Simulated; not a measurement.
Field-gradient calculation of ZnSe

- system: ZnSe (F-43m, 2 atoms in the cell)
- method: DFT, PBEsol, plane-wave PAW, default files, scalar-relativistic, frozen cores, no spin polarisation

It belongs to a series of runs on one base structure; here: functional PBEsol at the relaxed positions. Figures and captions count atoms from 1; the log counts them from 0 in places.

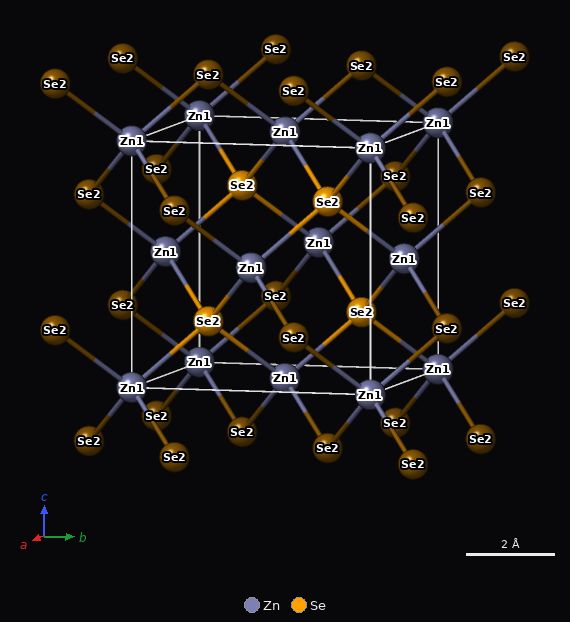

The structure as given in the input (ball-and-stick view of the cell 4 times as large as that of the calculation, set on its symmetry axes, seen slightly off an axis; neighbours outside the cell are drawn fainter; atoms are numbered from 1 in the order of the input). Near neighbours in the crystal (not all of them lie inside the picture): Zn has 4 Se at 2.45 Å; Se has 4 Zn at 2.45 Å.

### Input
```yaml
crystal:
  lattice:
    - [0.0, 2.8338, 2.8338]
    - [2.8338, 0.0, 2.8338]
    - [2.8338, 2.8338, 0.0]
  atoms:
    - { symbol: Zn, position: [0.0, 0.0, 0.0] }
    - { symbol: Se, position: [0.25, 0.25, 0.25] }
kpoints:
  mp_grid: { grid: [13, 13, 13] }
scf:
  occupations: { method: fermi_dirac, width: 0.02 }
hamiltonian:
  xc: pbesol
  pseudopotentials: { kind: paw, frozen_core: stored }
output:
  forces: true
  stress: true
  populations: true
  efg: { quadrupole_moments_barn: { Zn: 0.122 } }
  write_density: true
  write_potential: true
  elf: true
  volumetric_format: npy
```

Hardware: 1 thread of Intel Xeon @ 2.50GHz (Skylake/Cascade Lake), 189 GiB of memory available, shared host.

Launched with:
```bash
dft run input.yaml --threads 1 --pin off --max-ram 3072MiB --backend cpu --events-out ev --progress --plain --runs-dir out
```

### What the program printed
```
Warning: [file] the record states the generating functional pbe (its physics header spells it `PBE`), which answers neither for hamiltonian.xc's functional nor for the pbesol family's, and the run keeps its frozen core as the file was made (hamiltonian.pseudopotentials.frozen_core says where one is remade) — results may be inconsistent (PPs are generated against a specific XC)
Warning: [file] the record states the generating functional pbe (its physics header spells it `PBE`), which answers neither for hamiltonian.xc's functional nor for the pbesol family's, and the run keeps its frozen core as the file was made (hamiltonian.pseudopotentials.frozen_core says where one is remade) — results may be inconsistent (PPs are generated against a specific XC)
Engine: dft, x86_64-unknown-linux-gnu
Pseudopotentials: kind: paw
Pseudopotential: Zn, paw, valence charge 12, recommended cutoff 420 eV (normal), Zn.paw
Pseudopotential: Se, paw, valence charge 16, recommended cutoff 420 eV (normal), Se.paw
Functional definition: PBEsol
  exchange = pbesol_x
  correlation = pbesol_c
Crystal: 2 atoms, lattice volume = 45.513 Å³
Basis set: ecut = 420 eV, 893 PW (Γ), exchange–correlation on 54×54×54 points (8 copies of the dense FFT grid, shifted against one another)
Bands: 18, of which v1, the nominal top of the filled ones, is band 14 counted from 1 (13 counted from 0)
Symmetry: 24 space group operations
Space group: F-43m (ITA 216), of the structure as read, at distance tolerance 3.6e-5 Å
k-points: 84 of 2197 (time reversal used)
Non-local potential: Zn, projectors of the file, l = 0: 2, l = 1: 2, l = 2: 3, l = 3: 1
Non-local potential: Se, projectors of the file, l = 0: 2, l = 1: 2, l = 2: 3, l = 3: 1
PAW form: soft (Blöchl's): semilocal exchange-correlation on the pseudo side does not see the compensation charge
PAW frozen core: Zn, as the file was generated: the input asks for it (`frozen_core: stored`)
PAW frozen core: Se, as the file was generated: the input asks for it (`frozen_core: stored`)
PAW one-centre angular grid: Zn, 590 points (default); XC on 64 Gauss nodes
PAW one-centre angular grid: Se, 590 points (default); XC on 64 Gauss nodes
Initial density: superposition of atomic densities (neutral atoms: chi_scale 0, normalization atom), corrected by the library's trained network
Initial wavefunctions: pseudopotential atomic-orbital guess
Functional: x = pbesol(κ = 0.804, μ = 0.12345679012345678), c = pbesol(β = 0.046)
SCF iter   1: F=—  HF=-8706.458317 eV  |F-HF|=—  |Δ(HF+E_count)|=         —  Δρ=5.43e-3  dr2=1.03e-2  ethr=1.77e-3  ⟨swp⟩=6.0  Hψ=7816  notcnv=0
preconditioner: auto → none  [insulator: Δε(μ)=1.130 eV  Ē_g=11.773 eV  σ=0.020 eV  W_gap=1.00  n_scr=14 (ndim 8)  ℏωp=23.4 eV  f_vac=0.121  D(μ)=0.00/eV (n_scr^D=0)  ε∞_Penn≈4.9]
SCF iter   2: F=—  HF=-8706.454533 eV  |F-HF|=—  |Δ(HF+E_count)|=   3.78e-3  Δρ=1.85e-3  dr2=9.97e-4  ethr=3.67e-5  ⟨swp⟩=2.0  Hψ=3234  notcnv=0
SCF iter   3: F=—  HF=-8706.454029 eV  |F-HF|=—  |Δ(HF+E_count)|=   5.04e-4  Δρ=9.40e-4  dr2=2.31e-4  ethr=3.56e-6  ⟨swp⟩=2.0  Hψ=2521  notcnv=0
SCF iter   4: F=—  HF=-8706.454003 eV  |F-HF|=—  |Δ(HF+E_count)|=   2.60e-5  Δρ=3.36e-4  dr2=3.08e-5  ethr=8.26e-7  ⟨swp⟩=2.0  Hψ=1932  notcnv=0
SCF iter   5: F=—  HF=-8706.454008 eV  |F-HF|=—  |Δ(HF+E_count)|=   4.86e-6  Δρ=4.35e-5  dr2=5.23e-7  ethr=1.10e-7  ⟨swp⟩=2.5  Hψ=2076  notcnv=0
SCF iter   6: F=-8706.454009 eV  HF=-8706.454009 eV  |F-HF|=6.00e-9  |Δ(HF+E_count)|=   4.61e-7  Δρ=3.71e-6  dr2=4.97e-9  ethr=3.57e-10  ⟨swp⟩=9.0  Hψ=10885  notcnv=0
SCF 1 converged in 6 iterations: F = -8706.454009 eV  dr2 = 4.97e-9
  greatest PAW one-centre occupation: 1.000 electrons in one spin orbital (limit 2), on the Se atom at site 1 (counted from 0), in its partial waves of l = 2
SCF converged after 6 iterations
Free energy (F): -8706.454009 eV
Harris-Foulkes:  -8706.454009 eV  (|F-HF|=6.00e-9)
Internal energy: -8706.454009 eV  (E = F + TS)
E sigma→0 (E₀):  -8706.454009 eV
Fermi energy:    7.248979 eV
--- Per-component energies (eV) ---
  E_band       = -385.239705
  E_kinetic    = 250.076093
  E_local      = -4387.819974  (includes V_loc(G=0)·N_el)
  E_nonlocal   = 18.380578
  E_hartree    = 2032.080824
  E_xc         = -238.980159
  E_vxc        = -150.567014  (∫ρ·V_xc dr)
  E_paw        = -3659.247637  (= ΣΔE_a)
  E_vpaw       = -179.471795  (= ΣTr[D̂ρ^β])
  E_aug_tail   = -0.000888  (compensation charges beyond the density's cutoff)
  E_ewald      = -2720.942845
  E_smearing   = -0.000000  (= −TS)
  E_closure    = 0.000000  (closes the sum)
  Σ components = -8706.454009   (vs F -8706.454009, Δ=0.00e0)
--- Forces (eV/Å), atoms counted from 1 ---
  atom   1  Zn     0.00000000    -0.00000000     0.00000000
  atom   2  Se    -0.00000000     0.00000000    -0.00000000
  max |Σ_I F_I| component: 1.48e-16 eV/Å
--- Stress (GPa, compression-positive) ---
       -1.121892      -0.000000       0.000000
       -0.000000      -1.121892       0.000000
       -0.000000       0.000000      -1.121892
  P = ⅓ Tr σ = -1.1219 GPa (-11.219 kbar)
--- PAW observables at the nuclei: V_zz in 10²¹ V/m², potentials from the cell's mean, atoms counted from 1 ---
  atom   1  Zn V_zz =    -0.000000   η = 0.0000   by run symmetry: forbidden   C_q = -0.0000 MHz
            electrostatic potential = -3941.653942 V   contact ρ = none
  atom   2  Se V_zz =    +0.000000   η = 0.0000   by run symmetry: forbidden
            electrostatic potential = -4709.281024 V   contact ρ = none
--- Band table (eV; the first three rows and the last of 84) ---
  k-point 0: bands = ["-40.1977", "-40.1977", "-40.1977", "-40.1932", "-40.1932", "-6.6387", "0.1078", "0.1078", "0.1078", "0.4813", "0.4813", "6.6520", "6.6520", "6.6520", "7.8180", "12.3930", "12.3930", "12.3930"]
  k-point 1: bands = ["-40.1977", "-40.1977", "-40.1977", "-40.1932", "-40.1932", "-6.5995", "0.1092", "0.1141", "0.1141", "0.4806", "0.4806", "5.9661", "6.5903", "6.5903", "8.3882", "12.3223", "12.4985", "12.4985"]
  k-point 2: bands = ["-40.1977", "-40.1977", "-40.1977", "-40.1932", "-40.1932", "-6.4875", "0.1186", "0.1310", "0.1310", "0.4795", "0.4795", "4.8940", "6.4293", "6.4293", "9.0379", "12.3809", "12.7516", "12.7516"]
  k-point 83: bands = ["-40.1976", "-40.1975", "-40.1973", "-40.1932", "-40.1931", "-5.5759", "0.2217", "0.3101", "0.4361", "0.4636", "0.7682", "1.9412", "3.7488", "4.1445", "11.8812", "12.1154", "13.4274", "14.6189"]
--- Löwdin populations: 2 sites ---
  site symbol       q [e]
     0     Zn     10.7704
     1     Se     17.0273
  spilling = 0.007226 (of n_electrons = 28.000000)
```

### File populations.tsv
```
# site	symbol	l	j	q
# orbitals = lowdin
# n_electrons = 28.000000
# spilling = 0.007226
0	Zn	0_4S	-	0.790436
0	Zn	2_3D	-	9.979927
1	Se	0_4S	-	1.888900
1	Se	1_4P	-	5.138528
1	Se	2_3D	-	9.999876
```

### File rho_z.tsv
```
# z_ang	rho[e/angstrom^3]
# format = dft-planar-average/11
# lattice	0.000000000	2.833800000	2.833800000
# lattice	2.833800000	0.000000000	2.833800000
# lattice	2.833800000	2.833800000	0.000000000
# sites	2
# site	30	0.000000000	0.000000000	0.000000000
# site	34	1.416900000	1.416900000	1.416900000
0.000000	1.293827e0
0.148430	1.206560e0
0.296859	9.866212e-1
0.445289	8.610955e-1
0.593718	9.440965e-1
0.742148	1.192623e0
0.890577	1.436044e0
1.039007	1.472959e0
1.187437	1.245884e0
1.335866	8.889167e-1
1.484296	5.728944e-1
1.632725	3.663848e-1
1.781155	2.502378e-1
1.929584	1.867044e-1
2.078014	1.485445e-1
2.226444	1.216987e-1
2.374873	1.023172e-1
2.523303	9.039056e-2
2.671732	8.582438e-2
2.820162	8.919214e-2
2.968591	1.033557e-1
3.117021	1.322990e-1
3.265451	1.845667e-1
3.413880	2.837209e-1
3.562310	4.722966e-1
3.710739	7.764387e-1
3.859169	1.115065e0
```

### File v_z.tsv
```
# z_ang	v_es[eV]	v_tot[eV]
# format = dft-planar-average/11
# xc	pbesol
# density_cutoff_ev	1680
# datasets	Zn=:simpson_from_first_knot:soft	Se=:simpson_from_first_knot:soft
# lattice	0.000000000	2.833800000	2.833800000
# lattice	2.833800000	0.000000000	2.833800000
# lattice	2.833800000	2.833800000	0.000000000
# sites	2
# site	30	0.000000000	0.000000000	0.000000000
# site	34	1.416900000	1.416900000	1.416900000
0.000000	4.572169e-1	-1.120114e1
0.148430	-3.605013e-1	-1.234432e1
0.296859	-5.999268e-1	-1.274304e1
0.445289	-2.655474e-1	-1.242400e1
0.593718	4.669411e-1	-1.158220e1
0.742148	1.429120e0	-1.040696e1
0.890577	2.501402e0	-9.061691e0
1.039007	3.524813e0	-7.723742e0
1.187437	4.311168e0	-6.536529e0
1.335866	4.848409e0	-5.497111e0
1.484296	5.351712e0	-4.435520e0
1.632725	5.960031e0	-3.252961e0
1.781155	6.761638e0	-1.891046e0
1.929584	7.800890e0	-3.212551e-1
2.078014	8.904049e0	1.266374e0
2.226444	9.743267e0	2.507081e0
2.374873	1.016329e1	3.224648e0
2.523303	1.026404e1	3.491703e0
2.671732	1.014577e1	3.396734e0
2.820162	9.772370e0	2.958028e0
2.968591	8.991960e0	2.000112e0
3.117021	7.856409e0	4.467944e-1
3.265451	6.565137e0	-1.521927e0
3.413880	5.258419e0	-3.649163e0
3.562310	3.990319e0	-5.755736e0
3.710739	2.789520e0	-7.724634e0
3.859169	1.600853e0	-9.560949e0
```

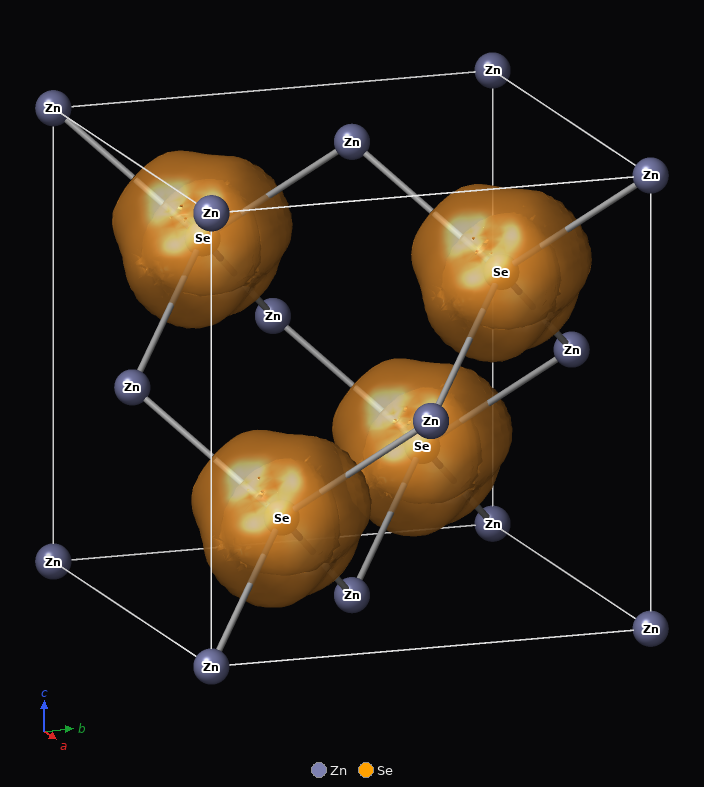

Isosurface of the ELF at 0.75 (orange), seen slightly off an axis. Only the valence region is drawn (cores and ρ < 0.01 e/Å³ removed). Sticks mark near contacts. The outline is the cell set on symmetry axes. Along the contacts the grid gives the following. Zn–Se (2.45 Å): the ELF is about 0.60 at the midpoint. Core electrons are frozen (PAW), so the fields are smoothed inside the atomic spheres.

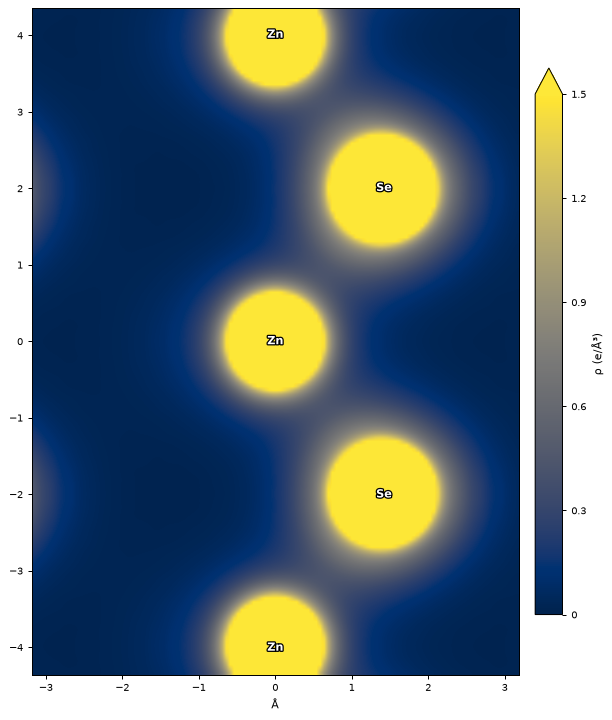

Valence electron density on the (101) plane of the conventional cell. The plane passes through Zn and Se nuclei. Zn–Se (2.45 Å): ρ is about 0.46 e/Å³ halfway. Away from the nuclei the density in this plane falls to 0.01 e/Å³ at its lowest.

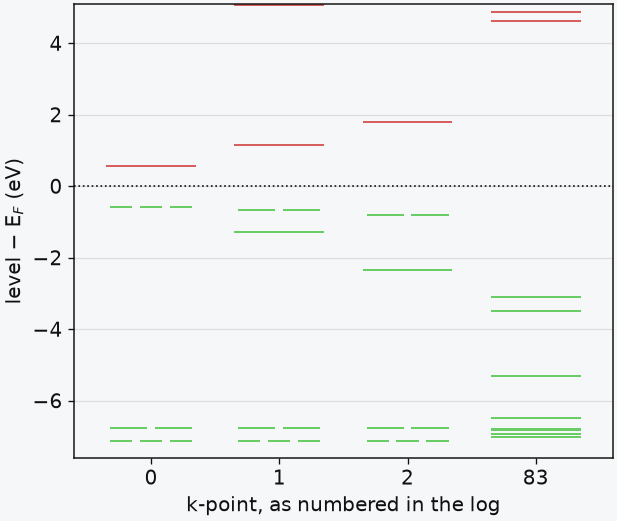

Kohn–Sham levels near the Fermi level (dotted) at the few k-points that the log prints; levels within 0.02 eV of each other stand side by side. Among these points the highest filled and lowest empty levels are 1.17 eV apart, which is the gap on the mesh.

### Summary

| quantity | value |
| --- | --- |
| outcome | converged |
| space group (tolerance 0.01 Å) | F-43m (216) |
| electrons treated | 28 |
| free energy | −8706.4540 eV |
| Fermi energy | 7.249 eV |
| gap on the k-point mesh | 1.17 eV |
| pressure | −1.12 GPa |
| field gradient V_zz (10²¹ V/m²) | zero at all sites |
| largest force (length of the vector), held atoms and coordinates included | under 0.001 eV/Å |
| wall time | 26 s (CPU time 16 s; the host was busy) |
| peak memory | 0.4 GiB |

### Remarks

The program warns: the PAW datasets were made with another functional.
